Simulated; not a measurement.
# Al3Ni2(100) (P-3m1 bulk, slab 7 Å thick) with one adsorbed CO2 per surface cell: simulated STM, part 2 of 4

Aim: relax Al3Ni2(100) (P-3m1 bulk, slab 7 Å thick) with one adsorbed CO2 per surface cell, then simulate its STM images at several biases, and see how charge moves on adsorption.

DFT PBE+D3(BJ), scalar-relativistic, plane waves, PAW. Earlier steps stand in the parts before.

## 3. Densities by energy window

The windows are in eV from the zero of bias; a denser mesh resolves them.

input.yaml reads:

```yaml
crystal:
  lattice:
    - [3.99419573, 0.0, 0.0]
    - [0.0, 4.880862, 0.0]
    - [0.0, 0.0, 27.6381500602]
  atoms:
    - { symbol: Al, position: [0.5, 0.0, 0.3256368455] }
    - { symbol: Al, position: [0.0, 0.351917, 0.3673554515] }
    - { symbol: Ni, position: [0.0, 0.853428, 0.3673554515] }
    - { symbol: Al, position: [0.50000001, 0.648083, 0.4090740485] }
    - { symbol: Ni, position: [0.50000001, 0.146572, 0.4090740485] }
    - { symbol: Al, position: [2.7438e-05, -0.0042880073, 0.4515849064] }
    - { symbol: Al, position: [0.5003934479, 0.3569305559, 0.4896941163] }
    - { symbol: Ni, position: [0.5000270185, 0.8527743036, 0.4954256224] }
    - { symbol: Al, position: [8.2925e-05, 0.6423904925, 0.5348717427] }
    - { symbol: Ni, position: [0.0014729262, 0.1465666047, 0.5360197907] }
    - { symbol: Al, position: [0.502115128, 0.0878703326, 0.5754875477] }
    - { symbol: O, position: [-0.0934504223, 0.0429426067, 0.7026638053] }
    - { symbol: C, position: [0.0834322891, 0.877522546, 0.6858150328] }
    - { symbol: O, position: [0.2614060798, 0.711537901, 0.6691515558] }
basis:
  ecutwfc: 420.0
  fft_grid_basis: typed
kpoints:
  mp_grid: { grid: [15, 12, 1] }
hamiltonian:
  xc: pbe
  dispersion: d3bj
  pseudopotentials: { kind: paw }
scf:
  occupations: { method: gaussian, width: 0.1 }
output:
  forces: true
  eigenvalues: true
  band_densities:
    - { e_range: [-2.0, -1.0] }
    - { e_range: [-1.0, -0.5] }
    - { e_range: [-0.5, -0.25] }
    - { e_range: [-0.25, 0.0] }
    - { e_range: [0.0, 0.25] }
    - { e_range: [0.25, 0.5] }
    - { e_range: [0.5, 1.0] }
    - { e_range: [1.0, 1.5] }
  band_residual_tolerance: 1.0e-05
  write_potential: true
  elf: true
  write_density: true
  volumetric_format: npy
efield:
  axis: 3
  dipole_correction: true
  ramp_width: 0.04
checkpoint:
  read: start.run
  write: ck
  compress: false
  write_wavefunctions: false
  write_every: 100000
```

On the command line:

```
dft run input.yaml --threads 4 --pin off --max-ram 8847MiB --backend cpu --events-out ev --progress --plain --runs-dir out
```

The log of the run:

```text
Warning: checkpoint.read: spin treatment differs: saved collinear, current unpolarized; the saved charge density seeds this run and the saved magnetisation is not carried: this deck is unpolarised; the saved density holds an absolute magnetisation of 2.4e-5 μB; saved orbitals and DFT+U occupations are not carried; the saved PAW projector densities are carried summed over spin
Warning: RAYON_NUM_THREADS=4 ignored (pool sized by the plan → 4); use --threads N
[... 11 set-up lines as earlier in the session ...]
Crystal: 14 atoms, lattice volume = 538.809 Å³
Basis set: ecut = 420 eV, 10573 PW (Γ), exchange–correlation on 54×72×384 points (8 copies of the dense FFT grid, shifted against one another)
Bands: 69, of which v1, the nominal top of the filled ones, is band 55 counted from 1 (54 counted from 0)
[... 1 set-up line as earlier in the session ...]
Space group: P1 (ITA 1), of the structure as read, at distance tolerance 8.1e-5 Å
k-points: 91 of 180 (time reversal used)
[... 9 set-up lines as earlier in the session ...]
Initial density: read from a saved state, or passed on in memory by an earlier SCF of this step, an earlier step, the calling program or the single point that the run made first
[... 2 set-up lines as earlier in the session ...]
iter 1 solved again at ethr=3.78e-6 eV; its pass at ethr=3.10e-3 eV (dr2=4.12e-3 eV) is discarded
SCF iter   1: F=—  HF=-28511.951038 eV  |F-HF|=—  |Δ(HF+E_count)|=         —  Δρ=7.53e-4  dr2=2.11e-3  ethr=3.78e-6  p=0.035 e·Å  D=1.19e-2 V/Å  ΔV_dip=-0.33 eV  dr2_dipole=2.85e-4  V_vac-E_F(+/−)=3.82/4.15 eV  ⟨swp⟩=3.2  Hψ=48689  notcnv=0  defer=1
efield: sawtooth ramp at fractional position 0.9800 (handed on by an earlier solve), width 0.0400; the density the first Hamiltonian is built on has a dipole p = 0.035 e·Å; the dipole correction subtracts the counter field D = 1.19e-2 V/Å, which shifts the + side's vacuum level by -0.33 eV against the − side's; the planar-averaged density in the ramp window peaks in size at 4.9e-6 e/Å³
preconditioner: auto → LDOS  [metal: Δε(μ)=0.016 eV  Ē_g=6.686 eV  σ=0.100 eV  W_gap=0.09  n_scr=94 (ndim 8)  ℏωp=13.7 eV  f_vac=0.560  D(μ)=4.00/eV (n_scr^D=10)  β→1.0]
SCF iter   2: F=—  HF=-28511.951068 eV  |F-HF|=—  |Δ(HF+E_count)|=   2.97e-5  Δρ=9.78e-4  dr2=3.27e-3  ethr=1.94e-6  p=0.033 e·Å  D=1.10e-2 V/Å  ΔV_dip=-0.30 eV  dr2_dipole=7.09e-6  V_vac-E_F(+/−)=3.84/4.14 eV  ⟨swp⟩=2.1  Hψ=11032  notcnv=0
SCF iter   3: F=—  HF=-28511.950788 eV  |F-HF|=—  |Δ(HF+E_count)|=   2.79e-4  Δρ=5.67e-4  dr2=1.13e-3  ethr=1.94e-6  p=0.033 e·Å  D=1.12e-2 V/Å  ΔV_dip=-0.31 eV  dr2_dipole=1.19e-5  V_vac-E_F(+/−)=3.83/4.14 eV  ⟨swp⟩=2.0  Hψ=11079  notcnv=0
SCF iter   4: F=—  HF=-28511.950685 eV  |F-HF|=—  |Δ(HF+E_count)|=   1.04e-4  Δρ=1.75e-4  dr2=1.14e-4  ethr=1.03e-6  p=0.033 e·Å  D=1.12e-2 V/Å  ΔV_dip=-0.31 eV  dr2_dipole=2.48e-6  V_vac-E_F(+/−)=3.83/4.14 eV  ⟨swp⟩=1.0  Hψ=6337  notcnv=0  defer=2
SCF iter   5: F=—  HF=-28511.950665 eV  |F-HF|=—  |Δ(HF+E_count)|=   1.96e-5  Δρ=3.10e-5  dr2=5.29e-6  ethr=1.05e-7  p=0.033 e·Å  D=1.11e-2 V/Å  ΔV_dip=-0.31 eV  dr2_dipole=6.51e-7  V_vac-E_F(+/−)=3.83/4.14 eV  ⟨swp⟩=2.0  Hψ=8502  notcnv=0  defer=2
SCF iter   6: F=—  HF=-28511.950794 eV  |F-HF|=—  |Δ(HF+E_count)|=   1.29e-4  Δρ=1.72e-5  dr2=2.06e-6  ethr=4.86e-9  p=0.033 e·Å  D=1.11e-2 V/Å  ΔV_dip=-0.31 eV  dr2_dipole=1.22e-7  V_vac-E_F(+/−)=3.83/4.14 eV  ⟨swp⟩=2.9  Hψ=13825  notcnv=0  defer=2
SCF iter   7: F=—  HF=-28511.950794 eV  |F-HF|=—  |Δ(HF+E_count)|=   4.50e-7  Δρ=9.83e-6  dr2=6.59e-7  ethr=1.89e-9  p=0.033 e·Å  D=1.11e-2 V/Å  ΔV_dip=-0.31 eV  dr2_dipole=5.62e-8  V_vac-E_F(+/−)=3.83/4.14 eV  ⟨swp⟩=2.0  Hψ=7650  notcnv=0  defer=2
SCF iter   8: F=—  HF=-28511.950794 eV  |F-HF|=—  |Δ(HF+E_count)|=   1.16e-8  Δρ=6.26e-6  dr2=2.17e-7  ethr=6.05e-10  p=0.033 e·Å  D=1.11e-2 V/Å  ΔV_dip=-0.31 eV  dr2_dipole=2.75e-9  V_vac-E_F(+/−)=3.83/4.14 eV  ⟨swp⟩=2.1  Hψ=9339  notcnv=0  defer=2
SCF iter   9: F=-28511.950794 eV  HF=-28511.950794 eV  |F-HF|=1.76e-7  |Δ(HF+E_count)|=   2.79e-8  Δρ=2.16e-6  dr2=2.68e-8  ethr=9.17e-11  p=0.033 e·Å  D=1.11e-2 V/Å  ΔV_dip=-0.31 eV  dr2_dipole=6.36e-10  V_vac-E_F(+/−)=3.83/4.14 eV  ⟨swp⟩=26.3  Hψ=54718  notcnv=0
SCF 1 converged in 9 iterations: F = -28511.950794 eV  dr2 = 2.68e-8
WARN: The output density's exchange-correlation potential varies sharply where the density is thin. Do not read a vacuum level from v_tot or v_xc, or from such a field of the output density. On a cell that repeats whose density bears no net charge and no dipole along the vacuum's axis use v_es (v_loc + v_h of the components); under efield.dipole_correction with no amplitude use v_es + v_field, which holds any external_charges[].barrier, or the levels of the report's work_function block, which leave it out; under a non-zero efield.amplitude the vacuum is tilted and has no level; on a cell that repeats and bears such a dipole with no correction it is tilted too, and efield.dipole_correction with no amplitude gives each side of its ramp a level where efield: is served; in a cell that repeats whose density bears a net charge (total_charge, or a fill off its count) it is curved and has none; of a slab under crystal.periodic whose density bears no net charge use v_es, which has a level on each side, short of where the two are joined; of another it falls or rises all the way out and has none; of a slab beside external_charges read slab_vacuum_level instead, which it has where they leave it neutral. The grid or the basis barely resolves most such structure, and the values can differ between equally converged runs; as a rule a tighter scf.convergence.dr2_threshold does not remove it. Where the density itself ripples (under the LDA too) a higher basis.ecutwfc lessens it. The files hold the spikes' plane waves up to the density's cutoff. Files: v_tot_of_output_density and the like, and their columns of v_z.tsv (output.write_potential); v_xc_of_output_density and the like, and their columns of v_comp_z.tsv (output.write_potential_components). Measured: with its Gaussian average of σ = 0.25 Å subtracted twice, the exchange-correlation potential is over 0.1 eV at 186 of the grid points where the equally averaged density (valence and model cores) is under 1e-3 e/Å³, and 0.673 eV at the most among them, at an averaged density of 9.0e-4 e/Å³. The input density's (outcome.potential() and, of a run that writes arrays, v_tot and v_xc) is over 0.1 eV, so measured, at 861 points of its own thin density, 0.670 eV at the most. See output.write_potential in the manual, Limitations
SCF converged after 9 iterations
Free energy (F): -28511.950794 eV
Harris-Foulkes:  -28511.950794 eV  (|F-HF|=1.76e-7)
Internal energy: -28511.930591 eV  (E = F + TS)
E sigma→0 (E₀):  -28511.940693 eV
Entropy (-TS):   -0.020204 eV (-1.443 meV/atom)
Fermi energy:    0.844922 eV
Dipole field:    D = 0.011104 V/Å  (p = 0.033065 e·Å, saw-weighted, corrected)
Work function:   Φ+ = 3.8338 eV   Φ− = 4.1407 eV
Levels:          The Fermi level and band energies are counted from a zero that moves with the ramp; work functions are not
--- Per-component energies (eV) ---
  E_band       = -2649.152037
  E_kinetic    = 1733.604963
  E_local      = -127779.952449  (includes V_loc(G=0)·N_el)
  E_nonlocal   = 2735.531140
  E_hartree    = 61877.540702
  E_xc         = -809.797712
  E_vxc        = -883.203307  (∫ρ·V_xc dr)
  E_paw        = -10208.570851  (= ΣΔE_a)
  E_vpaw       = -2210.658070  (= ΣTr[D̂ρ^β])
  E_aug_tail   = 0.006912  (compensation charges beyond the density's cutoff)
  E_efield     = 0.000184  (sawtooth field / dipole correction)
  E_vefield    = 0.467783  (∫n·V_field dr)
  E_ewald      = 43942.975591
  E_disp       = -3.269070  (pairwise vdW)
  E_smearing   = -0.020204  (= −TS)
  E_closure    = 0.000000  (closes the sum)
  Σ components = -28511.950794   (vs F -28511.950794, Δ=0.00e0)
--- Forces (eV/Å), atoms counted from 1 ---
  atom   1  Al     0.00102464    -0.71770471     0.32471658
  atom   2  Al    -0.00054246     0.31199529     0.12651465
  atom   3  Ni     0.00058202     0.17647767    -0.40071632
  atom   4  Al     0.00032597     0.06186539     0.01012965
  atom   5  Ni    -0.00082431     0.16174987    -0.06533956
  atom   6  Al     0.00006739     0.01428235     0.00096214
  atom   7  Al    -0.00050203    -0.02835694     0.00073030
  atom   8  Ni     0.00125263     0.03828634    -0.02192179
  atom   9  Al     0.00047458     0.00765013     0.01806300
  atom  10  Ni    -0.00289066    -0.00984367     0.00207044
  atom  11  Al     0.00036627    -0.01162387     0.00656408
  atom  12  O     -0.00231132    -0.00356598     0.00670429
  atom  13  C      0.00138530     0.00614191    -0.01178409
  atom  14  O      0.00159419    -0.00737391     0.00334491
  max |Σ_I F_I| component: 3.83e-5 eV/Å
--- Band table (eV; the first three rows and the last of 91) ---
  k-point 0: bands = ["-102.6243", "-102.5837", "-102.5187", "-102.4696", "-63.1077", "-63.0287", "-63.0170", "-62.9761", "-62.9665", "-62.9610", "-62.9415", "-62.9248", "-62.9169", "-62.9122", "-62.8739", "-62.7775", "-24.4189", "-23.3900", "-9.2866", "-9.1880", "-8.1160", "-7.9585", "-7.8992", "-7.6818", "-5.6271", "-4.6189", "-4.4134", "-4.1176", "-3.9426", "-3.7869", "-3.5905", "-2.7435", "-2.4763", "-2.1881", "-2.1598", "-2.0505", "-1.9638", "-1.8587", "-1.7511", "-1.7041", "-1.4628", "-1.3308", "-1.2242", "-1.0652", "-1.0024", "-0.9340", "-0.8207", "-0.7807", "-0.6014", "-0.5427", "-0.5008", "-0.4260", "-0.4013", "0.3711", "0.9642", "1.8508", "2.4223", "2.6173", "3.1637", "3.4588", "3.7743", "3.8824", "4.0188", "4.1658", "4.2648", "4.2801", "4.6820", "4.9709", "5.0549"]
  k-point 1: bands = ["-102.6243", "-102.5837", "-102.5187", "-102.4696", "-63.1077", "-63.0287", "-63.0170", "-62.9761", "-62.9665", "-62.9610", "-62.9415", "-62.9248", "-62.9169", "-62.9122", "-62.8739", "-62.7775", "-24.4184", "-23.3905", "-9.2459", "-9.1840", "-8.1077", "-7.9662", "-7.8674", "-7.6829", "-5.6004", "-4.6140", "-4.5705", "-4.4009", "-4.0022", "-3.6594", "-3.4334", "-2.7988", "-2.4849", "-2.2390", "-2.1540", "-2.0555", "-1.9761", "-1.8781", "-1.7273", "-1.6963", "-1.4519", "-1.3176", "-1.2495", "-1.0786", "-1.0544", "-0.9848", "-0.8898", "-0.8264", "-0.7883", "-0.5664", "-0.3244", "-0.2163", "-0.1058", "0.4570", "1.0166", "1.8145", "2.3412", "2.7898", "3.2468", "3.4815", "3.7122", "3.8985", "3.9824", "4.1728", "4.2730", "4.2904", "4.8224", "4.9909", "5.2570"]
  k-point 2: bands = ["-102.6243", "-102.5837", "-102.5187", "-102.4696", "-63.1077", "-63.0287", "-63.0170", "-62.9761", "-62.9665", "-62.9610", "-62.9415", "-62.9248", "-62.9169", "-62.9122", "-62.8739", "-62.7775", "-24.4172", "-23.3917", "-9.1845", "-9.1125", "-8.0916", "-7.9935", "-7.7583", "-7.6852", "-5.5403", "-5.1834", "-4.5980", "-4.4081", "-4.2834", "-3.6072", "-3.2101", "-2.8625", "-2.5076", "-2.3561", "-2.1661", "-2.0731", "-2.0148", "-1.9135", "-1.7136", "-1.6429", "-1.4287", "-1.3357", "-1.2805", "-1.1532", "-1.0755", "-1.0460", "-0.9963", "-0.9031", "-0.7708", "-0.5952", "-0.1154", "-0.0608", "0.3838", "0.7047", "1.1706", "1.9795", "2.2955", "2.8524", "3.2485", "3.6542", "3.8479", "4.0045", "4.0787", "4.2087", "4.2696", "4.2963", "4.5609", "4.8914", "5.0371"]
  k-point 90: bands = ["-102.6242", "-102.5837", "-102.5187", "-102.4696", "-63.1083", "-63.0296", "-63.0170", "-62.9761", "-62.9621", "-62.9595", "-62.9505", "-62.9199", "-62.9167", "-62.9138", "-62.8740", "-62.7771", "-24.3724", "-23.4215", "-9.2179", "-8.2801", "-7.9676", "-7.8816", "-7.3215", "-6.5905", "-5.9553", "-5.3949", "-4.5073", "-4.2421", "-4.1628", "-3.9200", "-3.5515", "-2.8976", "-2.7567", "-2.4128", "-2.2040", "-2.0336", "-1.7969", "-1.6943", "-1.6584", "-1.5731", "-1.4788", "-1.3914", "-1.3606", "-1.2490", "-1.1434", "-1.0774", "-1.0215", "-0.9664", "-0.9034", "-0.6917", "-0.6304", "-0.4650", "-0.3349", "-0.0966", "0.0617", "0.8548", "1.1652", "2.4092", "2.4276", "2.7613", "3.2820", "3.5129", "3.6431", "4.0248", "4.2566", "4.4831", "4.5749", "4.7721", "5.0271"]
--- Band densities, each state counted as filled ---
  window                                       electrons  max residual (eV)  cut levels
  e_range: [-2, -1]                            14.766667             3.5e-9           0
  e_range: [-1, -0.5]                           3.344444             3.5e-9           0
  e_range: [-0.5, -0.25]                        1.111111             3.4e-9           0
  e_range: [-0.25, 0]                           1.133333             5.2e-9           0
  e_range: [0, 0.25]                            1.000000             3.4e-6           0
  e_range: [0.25, 0.5]                          1.300000             3.5e-6           0
  e_range: [0.5, 1]                             1.955556             3.1e-6           0
  e_range: [1, 1.5]                             1.866667             3.2e-6           0
```

Run time: 3.1 min. Hardware: 4 threads of Arm Neoverse V2, shared host; peak memory 2.6 GiB.

Read from this run: work function 3.83 eV (top face), 4.14 eV (bottom face); dipole along +c 0.033 e·Å per cell.

band_densities.tsv:

```
# window	n_electrons	max_residual_ev	n_cut_levels
# fermi_ev = 0.844922
# range_zeros_ev = 0.844922
# range_zeros_ev: from where a range's energies are measured, in spin up and in spin down where the run solves two channels
e_range_-2_-1	14.766667	3.478e-9	0
e_range_-1_-0.5	3.344444	3.532e-9	0
e_range_-0.5_-0.25	1.111111	3.443e-9	0
e_range_-0.25_0	1.133333	5.238e-9	0
e_range_0_0.25	1.000000	3.402e-6	0
e_range_0.25_0.5	1.300000	3.468e-6	0
e_range_0.5_1	1.955556	3.132e-6	0
e_range_1_1.5	1.866667	3.161e-6	0
```

## 4. Simulated images

Simulated STM (Tersoff–Hamann, s-wave tip, no tip–sample forces).

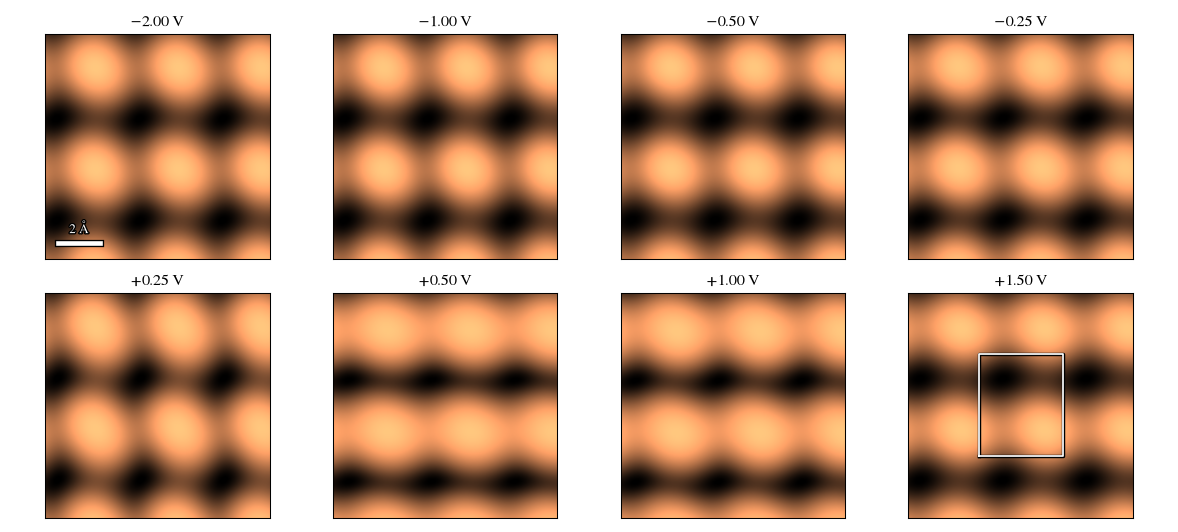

Constant-current images of Al3Ni2(100) (P-3m1 bulk, slab 7 Å thick) with one adsorbed CO2 per surface cell at 8 sample biases, each on its own colour scale; the last shows the surface cell.

How do the images change with bias?

```
   bias  set point (e/Å³)  corrugation       brightest over
−2.00 V        1.6 × 10⁻⁶        53 pm  C atom of adsorbate
−1.00 V        1.4 × 10⁻⁶        51 pm  C atom of adsorbate
−0.50 V        1.1 × 10⁻⁶        45 pm  C atom of adsorbate
−0.25 V        4.2 × 10⁻⁷        53 pm  C atom of adsorbate
+0.25 V        1.3 × 10⁻⁷        64 pm  C atom of adsorbate
+0.50 V        9.4 × 10⁻⁷        80 pm  C atom of adsorbate
+1.00 V        1.6 × 10⁻⁶        76 pm  C atom of adsorbate
+1.50 V        8.7 × 10⁻⁶        42 pm  C atom of adsorbate
```

The slab has states at the Fermi level, though not all of them need reach the top face. Its work function (top face) is 3.83 eV.

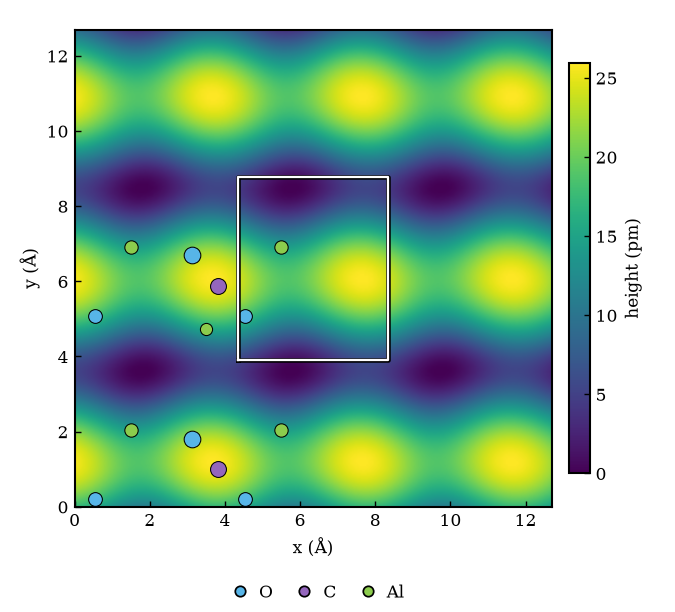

Constant-current image at a set point of 1.7 × 10⁻⁸ e/Å³, bias −0.25 V (filled states); exposed atoms are drawn over one corner and one cell is outlined.

The brightest spots lie over the C atom of the adsorbate; the darkest points are over hollow sites. The corrugation is 26 pm at a mean tip height of 4.5 Å.

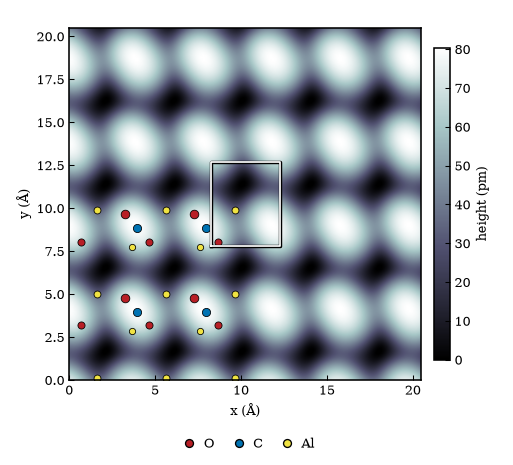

Constant-current image at a set point of 4.0 × 10⁻⁷ e/Å³, bias +0.25 V (empty states); exposed atoms are drawn over one corner and one cell is outlined.

The brightest spots lie over the C atom of the adsorbate; the darkest points are over hollow sites. The corrugation is 80 pm at a mean tip height of 2.4 Å.

## 5. More from the same densities

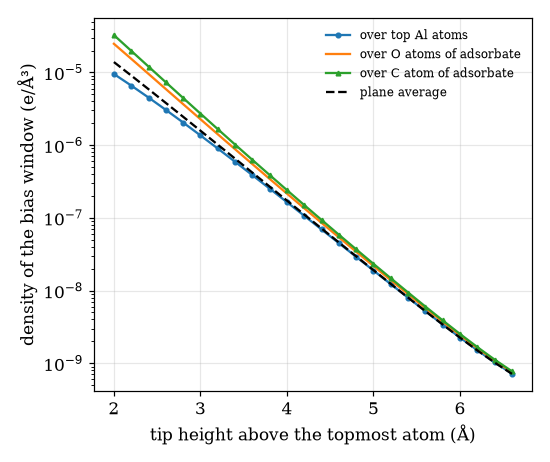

Approach curves over Al3Ni2(100) (P-3m1 bulk, slab 7 Å thick) with one adsorbed CO2 per surface cell at a sample bias of −2.00 V.

How fast does the current decay, and what apparent barrier height does that imply?

Near 4 Å the plane average falls as exp(−2.21 z/Å), a factor of 9.1 per ångström, which gives an apparent barrier of 4.7 eV (0.952 eV Å² times the slope squared). The vacuum level lies 3.83 eV above zero bias.

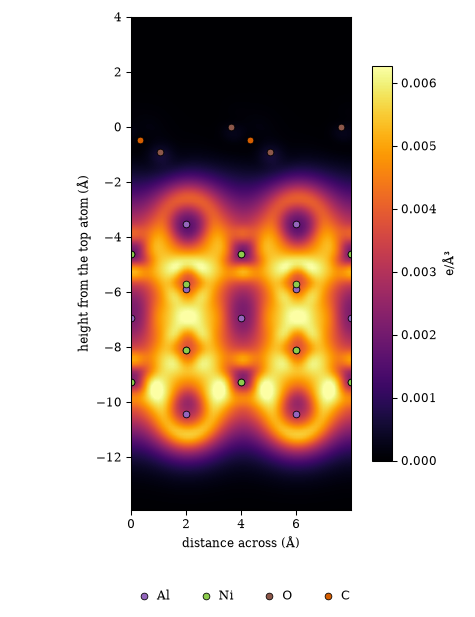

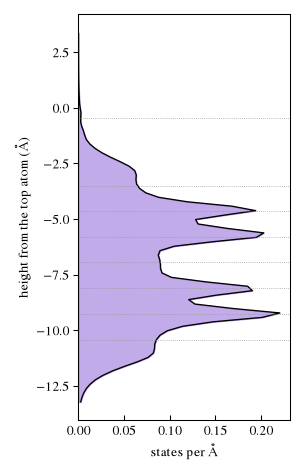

Density of all states between −0.25 and 0.00 eV from the Fermi level in Al3Ni2(100) (P-3m1 bulk, slab 7 Å thick) with one adsorbed CO2 per surface cell: side view, averaged along the second cell vector, and its sum over planes (dotted lines mark the atomic planes).

The density is that of the smooth PAW orbitals, smoothed near the nuclei.

Where in the slab do these states sit?

The window holds 1.1 states per cell. Shares by plane, top to bottom: CO2 1 %, Al 11 %, AlNi 15 %, AlNi 16 %, Al 9 %, AlNi 15 %, AlNi 17 %, Al 15 %. 

[end of part 2 of 4]
